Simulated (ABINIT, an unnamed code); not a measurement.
# TlBr (Pm-3m): modes at Γ and the response to a field, part 3 of 3

Which modes does TlBr (Pm-3m) have at the zone centre?

ABINIT 10.8.3; DFT LDA, scalar-relativistic, plane waves, PseudoDojo norm-conserving pseudopotentials.

So far, mean static dielectric tensor (ions relaxed, fixed cell): step 6 (modes with the sum rule) 39.9.

### 8. The same in the unnamed code

The same cell goes through another code at the same cutoff. The files are of one family, but the unnamed code's library holds files of its own making for some heavy elements, so those for Tl may differ. Its k mesh is centred on Γ.

This step: DFT LDA, scalar-relativistic, plane waves, norm-conserving pseudopotentials of its library (PseudoDojo's, some remade) (unnamed code).

input.yaml reads:

```yaml
crystal:
  lattice:
    - [3.8389220922, 0.0, 0.0]
    - [0.0, 3.8389220922, 0.0]
    - [0.0, 0.0, 3.8389220922]
  atoms:
    - { symbol: Tl, position: [0.0, 0.0, 0.0] }
    - { symbol: Br, position: [0.5, 0.5, 0.5] }
kpoints:
  mp_grid: { grid: [6, 6, 6] }
hamiltonian:
  xc: lda
  pseudopotentials: { kind: nc, accuracy: standard }
scf:
  occupations: { method: fixed }
output:
  eigenvalues: true
basis:
  ecutwfc: 734.707
phonons:
  method: dfpt
  dielectric: true
  rigid_motions: translations
```

Command:

```
> dft run input.yaml --threads 2 --pin off --max-ram 4096MiB --backend cpu --events-out ev --progress --plain --runs-dir out
```

Output:

```text
Warning: basis.ecutwfc = 734.707 eV is below the records' recommended 843.552974 eV, and the density's cutoff is lower with it unless basis.ecutrho_ratio is high enough to keep the records' density cutoff: compare with a run at a higher cutoff
Engine: dft, aarch64-unknown-linux-gnu
Pseudopotentials: kind: nc
Pseudopotential: Tl, nc, valence charge 13, recommended cutoff 843.552974 eV (normal), Tl.nc.paw (PseudoDojo's, or run here from an input of PseudoDojo's; its table is named by hamiltonian.pseudopotentials.accuracy)
Pseudopotential: Br, nc, valence charge 7, recommended cutoff 598.650497 eV (normal), Br.nc.paw (PseudoDojo's, or run here from an input of PseudoDojo's; its table is named by hamiltonian.pseudopotentials.accuracy)
Functional definition: SPW92
  exchange = slater_x
  correlation = pw_c
Crystal: 2 atoms, lattice volume = 56.575 Å³
Basis set: ecut = 734.707 eV, 2517 PW (Γ), exchange–correlation on 72×72×72 points (8 copies of the dense FFT grid, shifted against one another)
Bands: 14, of which v1, the nominal top of the filled ones, is band 10 counted from 1 (9 counted from 0)
Symmetry: 48 space group operations
k-points: 40 of 216 (irreducible under 8 space group operations, time reversal used)
Non-local potential: Tl, projectors of the file, l = 0: 2, l = 1: 2, l = 2: 2
Non-local potential: Br, projectors of the file, l = 0: 2, l = 1: 2, l = 2: 2
Initial density: superposition of atomic densities (chi_scale 0.1, normalization cell, long waves kept (reshape's long-wave potential 0.00 eV rms))
Initial wavefunctions: pseudopotential atomic-orbital guess
Functional: x = slater, c = lda
SCF iter   1: F=—  HF=-2082.491847 eV  |F-HF|=—  |Δ(HF+E_count)|=         —  Δρ=3.44e-2  dr2=1.26e0  ethr=3.10e-3  ⟨swp⟩=5.0  Hψ=2985  notcnv=0  defer=70
preconditioner: auto → none  [insulator: Δε(μ)=0.956 eV  Ē_g=13.709 eV  n_scr=6 (ndim 8)  ℏωp=22.1 eV  f_vac=0.000  ε∞_Penn≈3.6]
SCF iter   2: F=—  HF=-2082.046238 eV  |F-HF|=—  |Δ(HF+E_count)|=   4.46e-1  Δρ=1.01e-2  dr2=9.64e-2  ethr=3.10e-3  ⟨swp⟩=3.0  Hψ=1430  notcnv=0  defer=73
SCF iter   3: F=—  HF=-2082.013306 eV  |F-HF|=—  |Δ(HF+E_count)|=   3.29e-2  Δρ=2.91e-3  dr2=3.20e-3  ethr=4.82e-4  ⟨swp⟩=2.2  Hψ=1296  notcnv=0  defer=74
SCF iter   4: F=—  HF=-2082.012654 eV  |F-HF|=—  |Δ(HF+E_count)|=   6.52e-4  Δρ=6.23e-4  dr2=1.47e-4  ethr=1.60e-5  ⟨swp⟩=2.8  Hψ=829  notcnv=0  defer=74
SCF iter   5: F=—  HF=-2082.012645 eV  |F-HF|=—  |Δ(HF+E_count)|=   9.33e-6  Δρ=5.50e-5  dr2=1.23e-6  ethr=7.34e-7  ⟨swp⟩=2.1  Hψ=886  notcnv=0  defer=64
SCF iter   6: F=—  HF=-2082.012645 eV  |F-HF|=—  |Δ(HF+E_count)|=   7.72e-8  Δρ=1.36e-5  dr2=7.65e-8  ethr=6.16e-9  ⟨swp⟩=2.0  Hψ=924  notcnv=0  defer=11
SCF iter   7: F=—  HF=-2082.012645 eV  |F-HF|=—  |Δ(HF+E_count)|=   2.61e-8  Δρ=5.06e-6  dr2=1.06e-8  ethr=3.82e-10  ⟨swp⟩=2.0  Hψ=776  notcnv=0  defer=11
SCF iter   8: F=-2082.012645 eV  HF=-2082.012645 eV  |F-HF|=2.86e-11  |Δ(HF+E_count)|=   4.68e-9  Δρ=1.83e-7  dr2=3.47e-11  ethr=1.00e-12  ⟨swp⟩=9.9  Hψ=4805  notcnv=0
SCF 1 converged in 8 iterations: F = -2082.012645 eV  dr2 = 3.47e-11
DFPT response loops at Γ: preconditioner auto → none (the input reference at scf.mixing.eps_inf says where Resta's filter doesn't serve); β = 0.50; Broyden in place of MSR1
── the response to a field inside a basis, on 8×8×8 k-points: an SCF that follows is theirs, and a resumed run solves both again ──
Bands: 11, of which v1, the nominal top of the filled ones, is band 10 counted from 1 (9 counted from 0)
k-points: 20
Initial density: handed on by an earlier stage of this run
Initial wavefunctions: pseudopotential atomic-orbital guess (no wavefunctions were taken with the density)
Eigensolver: Dense (20 Hₖ)
SCF iter   1: F=—  HF=-2082.013363 eV  |F-HF|=—  |Δ(HF+E_count)|=         —  Δρ=1.38e-4  dr2=5.64e-6  ethr=1.00e-1
preconditioner: auto → none  [insulator: Δε(μ)=1.697 eV  Ē_g=10.929 eV  n_scr=6 (ndim 8)  ℏωp=22.1 eV  f_vac=0.000  ε∞_Penn≈5.1]
SCF iter   2: F=—  HF=-2082.013362 eV  |F-HF|=—  |Δ(HF+E_count)|=   7.30e-7  Δρ=6.76e-5  dr2=5.65e-7  ethr=2.82e-8
SCF iter   3: F=—  HF=-2082.013362 eV  |F-HF|=—  |Δ(HF+E_count)|=   7.04e-8  Δρ=3.54e-5  dr2=1.04e-7  ethr=2.82e-9
SCF iter   4: F=-2082.013362 eV  HF=-2082.013362 eV  |F-HF|=7.48e-9  |Δ(HF+E_count)|=   6.77e-8  Δρ=1.14e-5  dr2=1.07e-8  ethr=5.22e-10
SCF 1 converged in 4 iterations: F = -2082.013362 eV  dr2 = 1.07e-8
DFPT response loops at Γ: mixed as the last ones told, above
WARN: field response: ε∞ stands inside a basis, on 8×8×8 points; the force constants stand on the 6×6×6 k-mesh, whose period is 8.96 times the interband length at k = (0.0000, 0.0000, -0.5000), direct gap 1.370 eV, under 14: take them and everything formed from them as unconverged, and compare with a denser kpoints.mp_grid
SCF converged after 8 iterations
Free energy (F): -2082.012645 eV
Harris-Foulkes:  -2082.012645 eV  (|F-HF|=2.86e-11)
Internal energy: -2082.012645 eV  (E = F + TS)
E sigma→0 (E₀):  -2082.012645 eV
Fermi energy:    6.564304 eV
--- Per-component energies (eV) ---
  E_band       = -20.151554
  E_kinetic    = 972.825899
  E_local      = -1095.208262  (includes V_loc(G=0)·N_el)
  E_nonlocal   = -223.416267
  E_hartree    = 353.914152
  E_xc         = -656.354994
  E_vxc        = -382.181030  (∫ρ·V_xc dr)
  E_ewald      = -1433.773172
  E_smearing   = -0.000000  (= −TS)
  E_closure    = -0.000000  (closes the sum)
  Σ components = -2082.012645   (vs F -2082.012645, Δ=0.00e0)
--- Band table (eV; the first three rows and the last of 40) ---
  k-point 0: bands = [... 6 lower, 1.4737, 4.7720, 4.7720, 4.7720, 13.1313, 13.1313, 14.0172, 14.0172]
  k-point 1: bands = [... 6 lower, 1.1234, 4.9201, 4.9201, 5.0065, 11.7250, 13.2965, 13.5231, 13.5231]
  k-point 2: bands = [... 6 lower, 0.4900, 5.2451, 5.2451, 5.7261, 9.3931, 12.5803, 12.5803, 13.7323]
  k-point 39: bands = [... 6 lower, 3.6836, 4.1027, 4.1027, 4.1027, 8.0564, 8.0564, 8.0564, 19.8444]
--- Phonons (Γ-DFPT): 2 representative perturbations + reference, on 40 of 216 k-points (Σ response iterations 6) ---
  k mesh reduced under 8 symmetry operations, with k and −k counted as one. Each operation leaves every solved perturbation unchanged. A smaller set is not considered because the run solves the response to a homogeneous field
  ASR residual: 2.469e-4 → 0.000e0 eV/Å²; symmetrization residual: 2.138e-6 eV/Å²
  ASR residual per site (eV/Å²): 2.47e-4 5.92e-5
  Γ frequencies (cm⁻¹): 0.00 0.00 0.00 47.01 47.01 47.01
  ε∞ (high-frequency dielectric tensor):
        7.160618    -0.000000    -0.000000
       -0.000000     7.160618     0.000000
       -0.000000     0.000000     7.160618
  ε⁰ (static dielectric tensor: ions relaxed, cell fixed):
       41.112375    -0.000000    -0.000000
       -0.000000    41.112375     0.000000
       -0.000000     0.000000    41.112375
  ε⁰ − ε∞ (ionic part):
       33.951757    -0.000000    -0.000000
       -0.000000    33.951757     0.000000
       -0.000000     0.000000    33.951757
  softest optical mode at Γ: 47.01 cm⁻¹; the repairs (sum rule, projections) moved no ω² at Γ by more than (0.61 cm⁻¹)²
  Born effective charges Z* (e; rows j = field, columns β = displacement):
    site 0:
         2.22606   -0.00000    0.00000
         0.00000    2.22606    0.00000
         0.00000    0.00000    2.22606
    site 1:
        -2.22606    0.00000    0.00000
        -0.00000   -2.22606    0.00000
         0.00000   -0.00000   -2.22606
  Z* charge neutrality: 3.295e-3 e pre-enforcement
  solved inside a basis spanned on kpoints, on 8×8×8 k-points transformed towards the longest dipole: ε∞ is read to err by 2.5e-2, Z* by 1.7e-2 e (field_mesh: kpoints solves on kpoints); Z* is corrected for what the basis lacks
  optical modes at Γ without the LO–TO term, one row a degenerate level:
      ω (cm⁻¹)  modes    IR ((D/Å)²/amu)
         47.01      3             5.9704
  optical modes at Γ + LO–TO along q̂ = [1.0000, 0.0000, 0.0000]:
      ω (cm⁻¹)  modes    IR ((D/Å)²/amu)
         47.01      2             3.9802
        112.64      1             1.9901
  optical modes at Γ + LO–TO along q̂ = [0.0000, 1.0000, 0.0000]:
      ω (cm⁻¹)  modes    IR ((D/Å)²/amu)
         47.01      2             3.9802
        112.64      1             1.9901
  optical modes at Γ + LO–TO along q̂ = [0.0000, 0.0000, 1.0000]:
      ω (cm⁻¹)  modes    IR ((D/Å)²/amu)
         47.01      2             3.9802
        112.64      1             1.9901
```

It took 33 s on 2 threads of Arm Neoverse N1, shared host; peak memory 0.51 GiB.

Read from the output:

```yaml
gap_on_the_k_mesh: 1.370 eV
sum_rule_residual_before_enforcement: 2.47e-4 eV/Å²
miss_of_the_charge_sum_rule: 0.003295 e
estimated_error_of_the_dielectric_tensor: 0.02452
estimated_error_of_the_born_charges: 0.01667 e
highest_optical_zone_centre_mode_no_lo_to_term: 47.01 cm⁻¹
lowest_optical_zone_centre_mode: 47.01 cm⁻¹
mean_high_frequency_dielectric_constant: 7.161
largest_born_charge_in_size_third_of_the_trace: 2.226 e
mean_static_dielectric_constant: 41.11
highest_mode_moved_by_the_lo_to_term: 112.6 cm⁻¹
```

Transverse modes. Infrared lines, with heights relative to the strongest:

| position (cm⁻¹) | label | IR intensity ((D/Å)²/amu), degenerate modes summed, relative |
| --- | --- | --- |
| 47 | T1u | 100 |

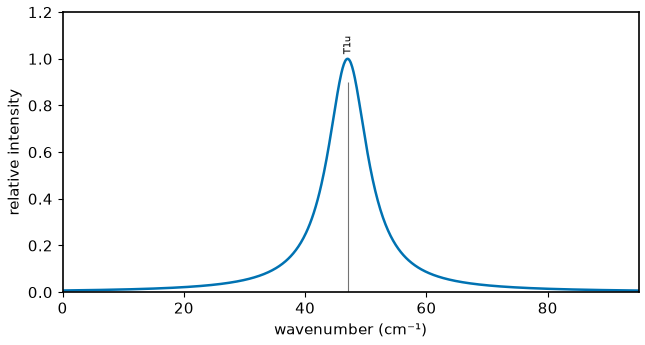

The infrared spectrum, broadened with Lorentzians of width 8 cm⁻¹; bars mark the lines.

The log warns that the force constants on this k mesh are to be taken as unconverged.

### 9. Side by side: ABINIT PseudoDojo and the unnamed code, library NC

Worked out from the results:

- root-mean-square difference: 0.93 cm⁻¹
- largest difference: 0.93 cm⁻¹

Frequencies side by side, by row:

```
q (reciprocal lattice)  mode  ABINIT PseudoDojo (cm⁻¹)  unnamed, library NC (cm⁻¹)
                 0 0 0     1                         0                          0
                 0 0 0     2                         0                          0
                 0 0 0     3                         0                          0
                 0 0 0     4                     47.94                      47.01
                 0 0 0     5                     47.94                      47.01
                 0 0 0     6                     47.94                      47.01
```

The two runs side by side. Further quantities:

```
                                                                               quantity  ABINIT PseudoDojo  unnamed, library NC
                                                                                mean ε∞              7.125               7.161
largest Born charge in size (e; the first before, the second after the charge sum rule)              2.233               2.226
                                                       summed IR intensity ((D/Å)²/amu)              6.002                5.97
```

At the zone centre the largest difference (acoustic modes at Γ apart) is 2 % of the highest mode.

### 10. Outcome

| Quantity | Value |
| --- | --- |
| space group after relaxation | Pm-3m |
| volume per atom | 28.3 Å³ |
| highest optical zone-centre mode (no LO-TO term) | 47.9 cm⁻¹ |
| highest mode moved by the LO-TO term | 113.5 cm⁻¹ |
| mean high-frequency dielectric constant | 7.12 |
| largest Born charge in size (third of the trace) | 2.23 e |
| mean static dielectric constant | 39.9 |
| imaginary optical modes at the zone centre (no q mesh in this session) | none |
| largest difference from the unnamed code, library NC | 0.93 cm⁻¹ |

In words: At the LDA level the optical modes of TlBr (Pm-3m) at the zone centre (no LO-TO term) lie at 48 cm⁻¹. Along the directions run, the highest mode that the macroscopic field moves lies at 114 cm⁻¹. Lattice motion raises the mean dielectric constant from 7.125 to 39.94. The Born charge of Tl is 2.233 e against a formal charge of +1: displacements drive charge along the bonds, a mark of mixed ionic and covalent bonding and of large LO-TO splittings. The Lyddane-Sachs-Teller relation holds: (ωLO/ωTO)² is 5.61 and ε₀/ε∞ is 5.61. ABINIT PseudoDojo and the unnamed code, library NC agree to 0.93 cm⁻¹ (2 % of the highest mode compared) on all solved modes but the acoustic ones at Γ, without the LO-TO term. These are harmonic frequencies at zero temperature: anharmonic shifts and linewidths and thermal expansion are left out. Spin-orbit coupling is left out, which can matter for the heavy elements here. The unnamed code warns that the cutoff lies 13 % under the one recommended for these files; agreement at one cutoff is not convergence. The unnamed code's log warns that force constants on this k mesh are to be taken as unconverged.

[Host names and launcher messages were left out of these logs when they were recorded.]

[Logs are printed without paths, hosts, clocks, repeated set-up lines and the standing remarks that a program may print on its own settings, such as how far it seeks lower states.]

[Hosts, paths, dates, database ids (printed as entryN), source tags and the programs' standing remarks are cut or masked in the printed files.]
